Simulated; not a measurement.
## Molecular dynamics, with input and output: Si3H8 (part 1 of 3)

System: Si3H8.
Method: RKS BLYP/def2-SVP.

The geometry comes from this level: PBE0-D4/def2-TZVP. Figures and captions count atoms from 1; the log counts them from 0 in places.

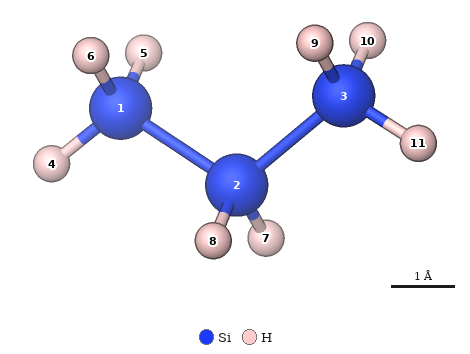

Figure 1. The structure as given in the input (ball-and-stick view, seen at a tilt; atoms are numbered from 1 in the order of the input).

## Input file
```yaml
crystal:
  periodic: [false, false, false]
  atoms:
    - {symbol: Si, position_ang: [-1.286941, 1.359221, -0.523375]}
    - {symbol: Si, position_ang: [-0.456627, -0.814837, -0.295006]}
    - {symbol: Si, position_ang: [1.637614, -0.776575, 0.744607]}
    - {symbol: H, position_ang: [-2.620547, 1.361108, -1.182704]}
    - {symbol: H, position_ang: [-0.348267, 2.172999, -1.342101]}
    - {symbol: H, position_ang: [-1.415952, 1.992114, 0.816946]}
    - {symbol: H, position_ang: [-0.336468, -1.447939, -1.638692]}
    - {symbol: H, position_ang: [-1.403671, -1.629110, 0.517897]}
    - {symbol: H, position_ang: [1.519922, -0.153932, 2.090756]}
    - {symbol: H, position_ang: [2.588153, 0.029746, -0.067785]}
    - {symbol: H, position_ang: [2.188083, -2.149896, 0.900158]}
basis:
  gaussian: {orbitals: def2-SVP}
hamiltonian: {xc: {name: BLYP}}
md: {timestep: 1 fs, n_steps: 50, ensemble: nve, temperature: 700, initial_velocities: maxwell_boltzmann, seed: 224}
```

Run as:
```bash
dft run in.yaml --threads 4 --pin off --events-out ev --progress --plain --max-ram 10444MiB
```

## Log
```
Functional definition: BLYP
  name "BLYP"
  cite "Becke, Phys. Rev. A 38, 3098 (1988) doi:10.1103/PhysRevA.38.3098"
  cite "Lee, Yang & Parr, Phys. Rev. B 37, 785 (1988) doi:10.1103/PhysRevB.37.785"
  parameter beta = 0.0042
  parameter a = 0.04918
  parameter b = 0.132
  parameter c = 0.2533
  parameter d = 0.349
  exchange = b88_x(beta = beta)
  correlation = lyp_c(a = a, b = b, c = c, d = d)
1052 factors; their error is unknown
mean field evaluation 1: about -23752.6939 eV, gradient 1.8e1 eV
mean field evaluation 2: about -23753.9960 eV, gradient 8.2e0 eV
mean field evaluation 4: about -23754.3004 eV, gradient 4.6e-1 eV
mean field evaluation 8: about -23754.2015 eV, gradient 1.1e-2 eV
mean field -23754.20150489 eV, -872.9508041285 hartree, gradient 3.3e-5 eV, S^2 0.000000; 0 other end points of the search recorded, 0 dependent functions left out
the calculation of the forces begins
reference -23754.20190491 eV, -872.9508188291 hartree; 25, 25 occupied and 69, 69 virtual orbitals, 1052 factors
md step     0: t =     0.00 fs  T =   700.0 K  F+E_penalty+E_count = -23754.20150489 eV  E_kin = 0.814338 eV  conserved = -23753.38716689 eV  (22 SCF iters)
these checks for a lower state are left out or cut short: starts, cluster_reference, orbital_swaps, neighbouring_geometries, increment
1052 factors; their error is unknown
mean field evaluation 16: about -23754.1517 eV, gradient 1.4e-1 eV
mean field -23754.15176221 eV, -872.9489761188 hartree, gradient 8.7e-6 eV, S^2 0.000000; 0 other end points of the search recorded, 0 dependent functions left out
the calculation of the forces begins
reference -23754.15216142 eV, -872.9489907896 hartree; 25, 25 occupied and 69, 69 virtual orbitals, 1052 factors
md step     1: t =     1.00 fs  T =   658.6 K  F+E_penalty+E_count = -23754.15176221 eV  E_kin = 0.766224 eV  conserved = -23753.38553779 eV  (25 SCF iters)
[... from here on the SCF iterations and repeated set-up lines of each step are left out, up to the last step ...]
md step     2: t =     2.00 fs  T =   568.9 K  F+E_penalty+E_count = -23754.04356791 eV  E_kin = 0.661793 eV  conserved = -23753.38177457 eV  (25 SCF iters)
md step     3: t =     3.00 fs  T =   477.2 K  F+E_penalty+E_count = -23753.93411050 eV  E_kin = 0.555202 eV  conserved = -23753.37890890 eV  (26 SCF iters)
md step     4: t =     4.00 fs  T =   419.5 K  F+E_penalty+E_count = -23753.86704594 eV  E_kin = 0.487970 eV  conserved = -23753.37907584 eV  (26 SCF iters)
md step     5: t =     5.00 fs  T =   395.7 K  F+E_penalty+E_count = -23753.84148390 eV  E_kin = 0.460276 eV  conserved = -23753.38120742 eV  (26 SCF iters)
md step     6: t =     6.00 fs  T =   380.9 K  F+E_penalty+E_count = -23753.82600604 eV  E_kin = 0.443129 eV  conserved = -23753.38287699 eV  (26 SCF iters)
md step     7: t =     7.00 fs  T =   352.8 K  F+E_penalty+E_count = -23753.79355774 eV  E_kin = 0.410457 eV  conserved = -23753.38310101 eV  (26 SCF iters)
md step     8: t =     8.00 fs  T =   305.8 K  F+E_penalty+E_count = -23753.73806247 eV  E_kin = 0.355695 eV  conserved = -23753.38236760 eV  (27 SCF iters)
md step     9: t =     9.00 fs  T =   247.7 K  F+E_penalty+E_count = -23753.66943032 eV  E_kin = 0.288165 eV  conserved = -23753.38126567 eV  (26 SCF iters)
md step    10: t =    10.00 fs  T =   193.6 K  F+E_penalty+E_count = -23753.60516033 eV  E_kin = 0.225233 eV  conserved = -23753.37992781 eV  (26 SCF iters)
md step    11: t =    11.00 fs  T =   162.1 K  F+E_penalty+E_count = -23753.56709124 eV  E_kin = 0.188544 eV  conserved = -23753.37854736 eV  (27 SCF iters)
md step    12: t =    12.00 fs  T =   170.9 K  F+E_penalty+E_count = -23753.57681584 eV  E_kin = 0.198845 eV  conserved = -23753.37797112 eV  (27 SCF iters)
md step    13: t =    13.00 fs  T =   226.3 K  F+E_penalty+E_count = -23753.64249796 eV  E_kin = 0.263294 eV  conserved = -23753.37920385 eV  (27 SCF iters)
md step    14: t =    14.00 fs  T =   311.8 K  F+E_penalty+E_count = -23753.74479410 eV  E_kin = 0.362695 eV  conserved = -23753.38209894 eV  (26 SCF iters)
md step    15: t =    15.00 fs  T =   391.3 K  F+E_penalty+E_count = -23753.84011683 eV  E_kin = 0.455163 eV  conserved = -23753.38495389 eV  (26 SCF iters)
md step    16: t =    16.00 fs  T =   430.4 K  F+E_penalty+E_count = -23753.88638044 eV  E_kin = 0.500652 eV  conserved = -23753.38572821 eV  (24 SCF iters)
md step    17: t =    17.00 fs  T =   420.7 K  F+E_penalty+E_count = -23753.87319510 eV  E_kin = 0.489430 eV  conserved = -23753.38376491 eV  (26 SCF iters)
md step    18: t =    18.00 fs  T =   387.0 K  F+E_penalty+E_count = -23753.83088860 eV  E_kin = 0.450251 eV  conserved = -23753.38063798 eV  (26 SCF iters)
md step    19: t =    19.00 fs  T =   367.4 K  F+E_penalty+E_count = -23753.80644660 eV  E_kin = 0.427373 eV  conserved = -23753.37907406 eV  (26 SCF iters)
md step    20: t =    20.00 fs  T =   381.2 K  F+E_penalty+E_count = -23753.82364662 eV  E_kin = 0.443431 eV  conserved = -23753.38021574 eV  (26 SCF iters)
md step    21: t =    21.00 fs  T =   415.8 K  F+E_penalty+E_count = -23753.86624083 eV  E_kin = 0.483724 eV  conserved = -23753.38251639 eV  (26 SCF iters)
md step    22: t =    22.00 fs  T =   442.9 K  F+E_penalty+E_count = -23753.89925474 eV  E_kin = 0.515301 eV  conserved = -23753.38395404 eV  (26 SCF iters)
md step    23: t =    23.00 fs  T =   442.5 K  F+E_penalty+E_count = -23753.89878042 eV  E_kin = 0.514757 eV  conserved = -23753.38402319 eV  (26 SCF iters)
md step    24: t =    24.00 fs  T =   411.2 K  F+E_penalty+E_count = -23753.86165126 eV  E_kin = 0.478414 eV  conserved = -23753.38323753 eV  (26 SCF iters)
md step    25: t =    25.00 fs  T =   358.9 K  F+E_penalty+E_count = -23753.79948877 eV  E_kin = 0.417518 eV  conserved = -23753.38197094 eV  (26 SCF iters)
md step    26: t =    26.00 fs  T =   303.1 K  F+E_penalty+E_count = -23753.73288123 eV  E_kin = 0.352561 eV  conserved = -23753.38032067 eV  (26 SCF iters)
md step    27: t =    27.00 fs  T =   266.1 K  F+E_penalty+E_count = -23753.68829949 eV  E_kin = 0.309510 eV  conserved = -23753.37878981 eV  (26 SCF iters)
md step    28: t =    28.00 fs  T =   267.0 K  F+E_penalty+E_count = -23753.68910636 eV  E_kin = 0.310586 eV  conserved = -23753.37852024 eV  (27 SCF iters)
md step    29: t =    29.00 fs  T =   308.0 K  F+E_penalty+E_count = -23753.73859931 eV  E_kin = 0.358330 eV  conserved = -23753.38026971 eV  (26 SCF iters)
md step    30: t =    30.00 fs  T =   366.8 K  F+E_penalty+E_count = -23753.80988685 eV  E_kin = 0.426666 eV  conserved = -23753.38322062 eV  (26 SCF iters)
md step    31: t =    31.00 fs  T =   407.1 K  F+E_penalty+E_count = -23753.85891809 eV  E_kin = 0.473648 eV  conserved = -23753.38526972 eV  (26 SCF iters)
md step    32: t =    32.00 fs  T =   405.1 K  F+E_penalty+E_count = -23753.85596103 eV  E_kin = 0.471286 eV  conserved = -23753.38467496 eV  (26 SCF iters)
md step    33: t =    33.00 fs  T =   369.0 K  F+E_penalty+E_count = -23753.81097397 eV  E_kin = 0.429266 eV  conserved = -23753.38170843 eV  (26 SCF iters)
md step    34: t =    34.00 fs  T =   334.9 K  F+E_penalty+E_count = -23753.76846561 eV  E_kin = 0.389570 eV  conserved = -23753.37889556 eV  (26 SCF iters)
md step    35: t =    35.00 fs  T =   336.4 K  F+E_penalty+E_count = -23753.77008247 eV  E_kin = 0.391334 eV  conserved = -23753.37874849 eV  (24 SCF iters)
md step    36: t =    36.00 fs  T =   376.1 K  F+E_penalty+E_count = -23753.81851875 eV  E_kin = 0.437554 eV  conserved = -23753.38096453 eV  (26 SCF iters)
md step    37: t =    37.00 fs  T =   428.0 K  F+E_penalty+E_count = -23753.88108318 eV  E_kin = 0.497915 eV  conserved = -23753.38316854 eV  (26 SCF iters)
md step    38: t =    38.00 fs  T =   463.5 K  F+E_penalty+E_count = -23753.92316650 eV  E_kin = 0.539238 eV  conserved = -23753.38392826 eV  (26 SCF iters)
md step    39: t =    39.00 fs  T =   470.2 K  F+E_penalty+E_count = -23753.93057205 eV  E_kin = 0.547025 eV  conserved = -23753.38354754 eV  (26 SCF iters)
md step    40: t =    40.00 fs  T =   450.9 K  F+E_penalty+E_count = -23753.90733269 eV  E_kin = 0.524591 eV  conserved = -23753.38274191 eV  (26 SCF iters)
md step    41: t =    41.00 fs  T =   416.2 K  F+E_penalty+E_count = -23753.86588997 eV  E_kin = 0.484181 eV  conserved = -23753.38170847 eV  (26 SCF iters)
md step    42: t =    42.00 fs  T =   380.7 K  F+E_penalty+E_count = -23753.82327426 eV  E_kin = 0.442866 eV  conserved = -23753.38040863 eV  (26 SCF iters)
md step    43: t =    43.00 fs  T =   361.7 K  F+E_penalty+E_count = -23753.80010400 eV  E_kin = 0.420765 eV  conserved = -23753.37933908 eV  (26 SCF iters)
md step    44: t =    44.00 fs  T =   371.9 K  F+E_penalty+E_count = -23753.81220717 eV  E_kin = 0.432637 eV  conserved = -23753.37957041 eV  (26 SCF iters)
md step    45: t =    45.00 fs  T =   407.1 K  F+E_penalty+E_count = -23753.85522336 eV  E_kin = 0.473650 eV  conserved = -23753.38157337 eV  (26 SCF iters)
md step    46: t =    46.00 fs  T =   442.5 K  F+E_penalty+E_count = -23753.89892520 eV  E_kin = 0.514763 eV  conserved = -23753.38416220 eV  (26 SCF iters)
md step    47: t =    47.00 fs  T =   447.3 K  F+E_penalty+E_count = -23753.90549883 eV  E_kin = 0.520342 eV  conserved = -23753.38515675 eV  (25 SCF iters)
md step    48: t =    48.00 fs  T =   411.0 K  F+E_penalty+E_count = -23753.86157205 eV  E_kin = 0.478183 eV  conserved = -23753.38338883 eV  (26 SCF iters)
md step    49: t =    49.00 fs  T =   356.1 K  F+E_penalty+E_count = -23753.79449420 eV  E_kin = 0.414297 eV  conserved = -23753.38019755 eV  (26 SCF iters)
these checks for a lower state are left out or cut short: starts, cluster_reference, orbital_swaps, neighbouring_geometries, increment
1052 factors; their error is unknown
mean field -23753.75179095 eV, -872.9342774461 hartree, gradient 1.2e-5 eV, S^2 0.000000; 0 other end points of the search recorded, 0 dependent functions left out
the calculation of the forces begins
reference -23753.75219540 eV, -872.9342923094 hartree; 25, 25 occupied and 69, 69 virtual orbitals, 1052 factors
1052 factors; their error is unknown
mean field -23753.75179095 eV, -872.9342774461 hartree, gradient 1.2e-5 eV, S^2 0.000000; 1 other end points of the search recorded, 0 dependent functions left out
the calculation of the forces begins
reference -23753.75219540 eV, -872.9342923094 hartree; 25, 25 occupied and 69, 69 virtual orbitals, 1052 factors
md step    50: t =    50.00 fs  T =   320.9 K  F+E_penalty+E_count = -23753.75179095 eV  E_kin = 0.373276 eV  conserved = -23753.37851527 eV  (25 SCF iters)
```

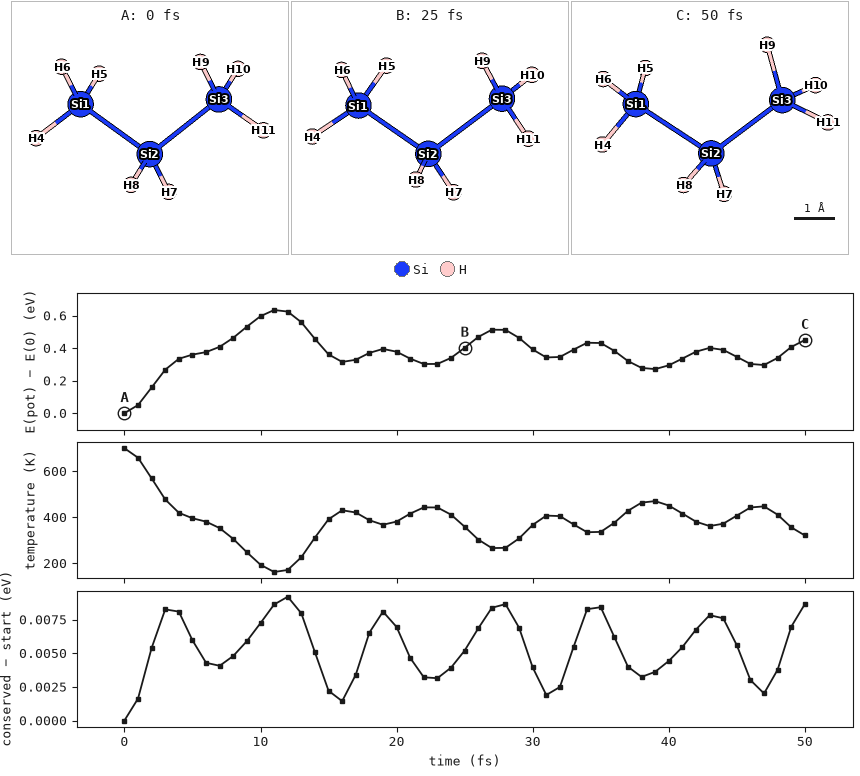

Figure 2. Frames of the molecular dynamics (ball-and-stick, seen at a tilt) above the curves, on which the letters mark them. The trajectory kept here has 51 frames over 50 fs. The temperature starts at 700 K, ranges from 162 to 700 K and averages 378 K over the second half. The potential energy ends 0.450 eV above its first value. The conserved quantity stays within 0.0092 eV. After an unweighted best fit of the last frame on the first, the root-mean-square displacement is 0.37 Å, and H10 has moved furthest (0.61 Å).

```
Total energy: -23753.75219540 eV, -872.9342923094 hartree
Atom 0 at    -1.386121     1.434242    -0.536981 Å, force    -0.048152    -1.854465    -0.208315 eV/Å
Atom 1 at    -0.407625    -0.817334    -0.302302 Å, force    -0.992274     0.832935     0.649124 eV/Å
Atom 2 at     1.695886    -0.853337     0.779060 Å, force     1.719284     0.149787     0.217119 eV/Å
Atom 3 at    -2.516753     1.243604    -1.455516 Å, force    -0.529378    -0.231261    -0.423848 eV/Å
Atom 4 at    -0.603020     2.440898    -1.154967 Å, force     1.213143     1.111921    -0.633679 eV/Å
Atom 5 at    -1.969912     1.977000     0.658714 Å, force    -0.311051     0.331760     1.224633 eV/Å
Atom 6 at    -0.447575    -1.422248    -1.642692 Å, force     0.325375    -0.210300    -0.536452 eV/Å
Atom 7 at    -1.556357    -1.521881     0.411493 Å, force     0.411048     0.041229     0.109432 eV/Å
Atom 8 at     1.920077     0.253133     1.856502 Å, force    -0.460717    -0.674614    -0.455494 eV/Å
Atom 9 at     2.793462    -0.500321    -0.243300 Å, force    -0.583683     0.045017     0.078317 eV/Å
Atom 10 at     2.325830    -2.177016     1.286686 Å, force    -0.743595     0.457991    -0.020836 eV/Å
Dipole moment:    -0.019425    -0.032923     0.026787 e Å
```

## Trajectory as extended XYZ (Å, eV, eV/Å), 51 frames, from step=0 to step=50
```
11
Properties=species:S:1:pos:R:3:forces:R:3 step=0 time_fs=0.0 energy=-23754.20151 temperature=700.0
Si   -1.2869    1.3592   -0.5234   -0.0469   0.0335  -0.0204
Si   -0.4566   -0.8148   -0.2950   -0.0172  -0.0302  -0.0111
Si    1.6376   -0.7766    0.7446    0.0463  -0.0346   0.0200
H    -2.6205    1.3611   -1.1827   -0.2337   0.0140  -0.1144
H    -0.3483    2.1730   -1.3421    0.1545   0.1519  -0.1414
H    -1.4160    1.9921    0.8169   -0.0277   0.1210   0.2270
H    -0.3365   -1.4479   -1.6387    0.0132  -0.1167  -0.2270
H    -1.4037   -1.6291    0.5179   -0.1637  -0.1467   0.1304
H     1.5199   -0.1539    2.0908   -0.0072   0.1058   0.2360
H     2.5882    0.0297   -0.0678    0.1751   0.1370  -0.1323
H     2.1881   -2.1499    0.9002    0.1074  -0.2351   0.0332
11
Properties=species:S:1:pos:R:3:forces:R:3 step=1 time_fs=1.0 energy=-23754.15176 temperature=658.6
Si   -1.2892    1.3561   -0.5247   -0.2196  -0.3651   0.0362
Si   -0.4542   -0.8126   -0.2939   -0.2717   0.0222   0.1494
Si    1.6374   -0.7756    0.7442    0.4771  -0.1237   0.2989
H    -2.6092    1.4152   -1.1790   -0.4604  -0.0825  -0.2377
H    -0.3674    2.1515   -1.3184    0.6134   0.5162  -0.4884
H    -1.4230    1.9703    0.7961   -0.0383   0.3233   0.6780
H    -0.3711   -1.4341   -1.6302    0.1086  -0.2320  -0.4548
H    -1.4308   -1.6237    0.4991   -0.0316  -0.0935   0.1425
H     1.5352   -0.1329    2.1108   -0.0044  -0.1142  -0.1520
H     2.6496    0.0014   -0.0518   -0.0927   0.0471  -0.0366
H     2.1904   -2.1743    0.8854   -0.0804   0.1022   0.0644
11
Properties=species:S:1:pos:R:3:forces:R:3 step=2 time_fs=2.0 energy=-23754.04357 temperature=568.9
Si   -1.2915    1.3529   -0.5259   -0.4385  -0.6717   0.0689
Si   -0.4520   -0.8104   -0.2927   -0.5297   0.0156   0.2413
Si    1.6373   -0.7747    0.7438    0.9174  -0.1933   0.5065
H    -2.6023    1.4684   -1.1776   -0.5819  -0.1647  -0.3095
H    -0.3806    2.1349   -1.2994    1.0063   0.8212  -0.7684
H    -1.4303    1.9516    0.7817   -0.0435   0.4777   1.0346
H    -0.4047   -1.4225   -1.6260    0.1891  -0.3061  -0.5979
H    -1.4582   -1.6192    0.4816    0.1187  -0.0266   0.1405
H     1.5505   -0.1130    2.1293   -0.0156  -0.3036  -0.4761
H     2.7101   -0.0264   -0.0362   -0.3798  -0.0402   0.0608
H     2.1919   -2.1977    0.8712   -0.2425   0.3917   0.0994
11
Properties=species:S:1:pos:R:3:forces:R:3 step=3 time_fs=3.0 energy=-23753.93411 temperature=477.2
Si   -1.2939    1.3495   -0.5272   -0.6196  -0.7284   0.0644
Si   -0.4499   -0.8082   -0.2915   -0.7714  -0.0516   0.2167
Si    1.6375   -0.7739    0.7437    1.3125  -0.2510   0.6373
H    -2.6009    1.5201   -1.1792   -0.5655  -0.2429  -0.3126
H    -0.3842    2.1261   -1.2878    1.2035   0.9616  -0.8786
H    -1.4381    1.9374    0.7772   -0.0326   0.5400   1.1881
H    -0.4365   -1.4138   -1.6276    0.2567  -0.3222  -0.6173
H    -1.4845   -1.6149    0.4655    0.2683   0.0396   0.1354
H     1.5656   -0.0960    2.1433   -0.0391  -0.4452  -0.7045
H     2.7670   -0.0547   -0.0200   -0.6464  -0.1007   0.1334
H     2.1911   -2.2173    0.8580   -0.3664   0.6007   0.1377
11
Properties=species:S:1:pos:R:3:forces:R:3 step=4 time_fs=4.0 energy=-23753.86705 temperature=419.5
Si   -1.2966    1.3458   -0.5284   -0.6868  -0.4517   0.0263
Si   -0.4480   -0.8060   -0.2902   -0.9815  -0.1660   0.0646
Si    1.6382   -0.7731    0.7437    1.6227  -0.3012   0.6965
H    -2.6049    1.5695   -1.1838   -0.4207  -0.3273  -0.2506
H    -0.3763    2.1266   -1.2845    1.1305   0.8798  -0.7688
H    -1.4462    1.9285    0.7841    0.0007   0.4924   1.0867
H    -0.4658   -1.4082   -1.6350    0.3165  -0.2800  -0.5088
H    -1.5083   -1.6102    0.4506    0.3997   0.0928   0.1361
H     1.5804   -0.0833    2.1506   -0.0714  -0.5325  -0.8270
H     2.8178   -0.0839   -0.0025   -0.8617  -0.1228   0.1670
H     2.1868   -2.2312    0.8461   -0.4479   0.7165   0.1779
11
Properties=species:S:1:pos:R:3:forces:R:3 step=5 time_fs=5.0 energy=-23753.84148 temperature=395.7
Si   -1.2995    1.3419   -0.5297   -0.6277   0.1036  -0.0201
Si   -0.4465   -0.8039   -0.2888   -1.1478  -0.3018  -0.1868
Si    1.6394   -0.7725    0.7440    1.8235  -0.3447   0.6887
H    -2.6130    1.6157   -1.1907   -0.1930  -0.4206  -0.1447
H    -0.3575    2.1355   -1.2886    0.8233   0.6111  -0.4826
H    -1.4543    1.9242    0.8014    0.0526   0.3558   0.7685
H    -0.4921   -1.4053   -1.6474    0.3726  -0.1953  -0.3045
H    -1.5282   -1.6047    0.4371    0.4994   0.1245   0.1479
H     1.5944   -0.0757    2.1499   -0.1086  -0.5636  -0.8422
H     2.8602   -0.1142    0.0166   -1.0067  -0.1046   0.1570
H     2.1782   -2.2382    0.8359   -0.4875   0.7358   0.2187
11
Properties=species:S:1:pos:R:3:forces:R:3 step=6 time_fs=6.0 energy=-23753.82601 temperature=380.9
Si   -1.3026    1.3381   -0.5309   -0.4883   0.7853  -0.0449
Si   -0.4454   -0.8019   -0.2876   -1.2600  -0.4289  -0.4878
Si    1.6413   -0.7719    0.7445    1.9004  -0.3803   0.6140
H    -2.6229    1.6579   -1.1991    0.0586  -0.5172  -0.0236
H    -0.3309    2.1502   -1.2974    0.3987   0.2555  -0.1240
H    -1.4619    1.9233    0.8260    0.1113   0.1759   0.3358
H    -0.5149   -1.4042   -1.6626    0.4253  -0.0922  -0.0564
H    -1.5433   -1.5980    0.4250    0.5585   0.1300   0.1739
H     1.6075   -0.0734    2.1412   -0.1476  -0.5374  -0.7498
H     2.8931   -0.1456    0.0372   -1.0701  -0.0495   0.1040
H     2.1649   -2.2382    0.8278   -0.4869   0.6589   0.2590
```

Cost: the run behind this (11 atoms in its input) took 21 s of wall time on 4 threads of Intel Xeon 6975P-C. The host was shared with other jobs. The program was a development build.
